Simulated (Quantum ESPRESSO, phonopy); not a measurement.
# CaF2: free energy at 300 K against volume, fitted and tested on a withheld row

System: CaF2, 1 Ca and 2 F in the cell, space group Fm-3m. From the study “Grüneisen parameters and expansion of CaF2 (Fm-3m)”.

Method: DFT LDA, scalar-relativistic, plane waves, GBRV ultrasoft pseudopotentials (Quantum ESPRESSO 7.5). Settings shared by all rows: cutoff 45 Ry. The q-mesh is coarse, and the expansion can converge slowly with it.

Results; the value marked ? is withheld:

| volume (Å³/atom) | free energy at 300 K (meV/atom) |
| --- | --- |
| 12.213 | 9.83 |
| 12.402 | 4.59 |
| 12.59 | ? |
| 12.779 | -0.15 |
| 12.968 | -0.03 |
| 13.22 | 2.46 |

**Question.** What free energy at 300 K should the row at volume = 12.59 Å³/atom hold? Fit a suitable law to the other rows.

**Law.** Energy against volume follows the Birch–Murnaghan form, which is a polynomial in the Eulerian strain: second order (which fixes B′ at 4), a parabola in t = (V/12.779)^(−2/3) − 1. In symbols, E = c0 + c1 t + c2 t², with free energy at 300 K in meV/atom.

**Fit.** Least squares on 5 rows gives c0 = -0.16358, c1 = 69.0657 and c2 = 8355.56.

| volume (Å³/atom) | t | computed | fit | computed − fit |
| --- | --- | --- | --- | --- |
| 12.213 | 0.030662 | 9.83 | 9.810 | 0.020 |
| 12.402 | 0.020164 | 4.59 | 4.626 | -0.036 |
| 12.779 | 0 | -0.15 | -0.164 | 0.014 |
| 12.968 | -0.00974 | -0.03 | -0.044 | 0.014 |
| 13.22 | -0.022365 | 2.46 | 2.471 | -0.011 |

The slope vanishes at t = -0.004133, so the minimum lies at V = 12.779 × (1 + t)^(−3/2) = 12.86 Å³/atom. There B = V d²E/dV² = (4/9)(1 + t)² (d²E/dt²) / V = 91.8 GPa.

**Prediction.** At volume = 12.59 Å³/atom, t = 0.0099831, so the law predicts 1.359 meV/atom. The computed value is 1.31 meV/atom, 0.049 below the prediction. The row lies between fitted rows, so this is an interpolation. The miss is 2.3 times the rms residual of the fit, 0.021.

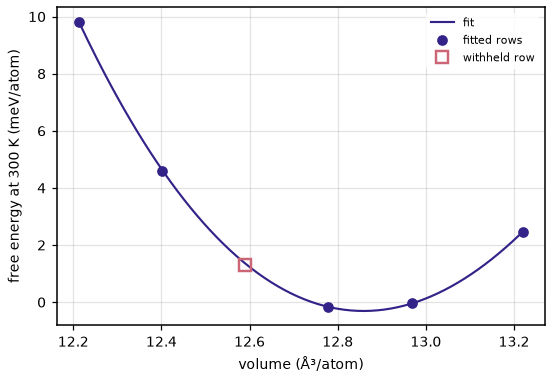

The rows, the fitted law and the withheld row.

Wall times in the study that this comes from, which may hold more runs than are used here (LDA, CaF2, cutoff 45 Ry), on shared hosts:

| program | run | atoms | k-mesh | supercell | hardware | runs | wall time |
| --- | --- | --- | --- | --- | --- | --- | --- |
| Quantum ESPRESSO's pw.x | SCF | 3 | 6×6×6 | – | 8 MPI ranks of Intel Xeon at 2.70GHz | 1 | 3.4 s |
| Quantum ESPRESSO's pw.x | cell relaxation | 3 | 8×8×8 | – | 8 MPI ranks of Intel Xeon at 2.70GHz | 1 | 16 s |
| Quantum ESPRESSO's pw.x | SCF | 3 | 8×8×8 | – | 8 MPI ranks of Intel Xeon at 2.70GHz | 6 | 3.7 to 5.5 s each |
| Quantum ESPRESSO's ph.x | phonons by linear response | 3 | 8×8×8 | – | 8 MPI ranks of Intel Xeon at 2.70GHz | 6 | 41 to 71 s each |
| Quantum ESPRESSO's pw.x | SCF | 24 in the unit cell | 3×3×3 | 2×2×2 | 4 MPI ranks of Intel Xeon at 2.70GHz | 7 | 99 s to 3.7 min each |

Each time is that of one step. Some steps read the files of earlier runs, which need not all be listed here.

[Hosts, paths, dates, database ids (printed as entryN), source tags and the programs' standing remarks are cut or masked in the printed files.]

[A step with changed settings may run another functional than the one named; its input shows which.]
